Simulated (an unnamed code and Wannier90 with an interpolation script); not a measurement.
# What G₀W₀ does to the density of states of AlAs

AlAs, cubic, space group F4̄3m (No. 216); a = 5.661 Å. LDA levels and G₀W₀ quasiparticle levels, both computed with the unnamed code and interpolated to a dense mesh through Wannier functions; each level is drawn as a Gaussian (σ = 0.23 eV), and only the bands next to the gap are shown, the empty ones as far up as the interpolation can be trusted.

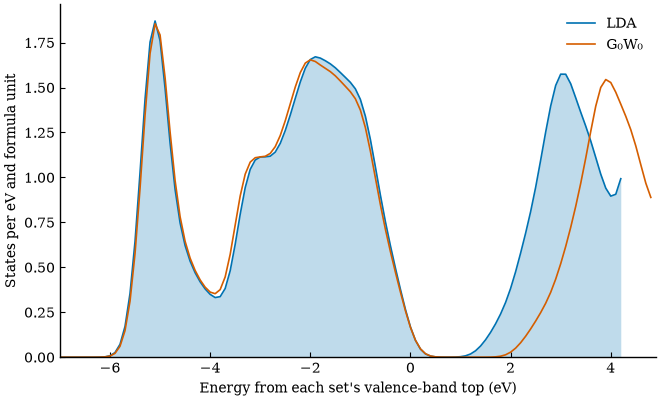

The quasiparticle correction widens the gap from 1.35 to 2.08 eV. The filled bands in the plot are 5.58 eV wide in LDA and 5.57 eV in G₀W₀. With larger bases and denser meshes the G₀W₀ gap would still shift a little. It also depends on the LDA levels that it starts from.

Measured cost of this study's runs, whether or not they are used above (LDA, AlAs, 2 atoms), on shared hosts:

| program | run | k-mesh | cutoff | empty bands | screening cutoff | frequencies | hardware | wall time |
| --- | --- | --- | --- | --- | --- | --- | --- | --- |
| unnamed code | G0W0 | 8×8×8 | 420 eV | 208 | 160 eV | contour deformation | 12 threads of Arm Neoverse V2 | 8.6 min |

Each time is that of one step. Some steps read the files of earlier runs, which need not all be listed here.
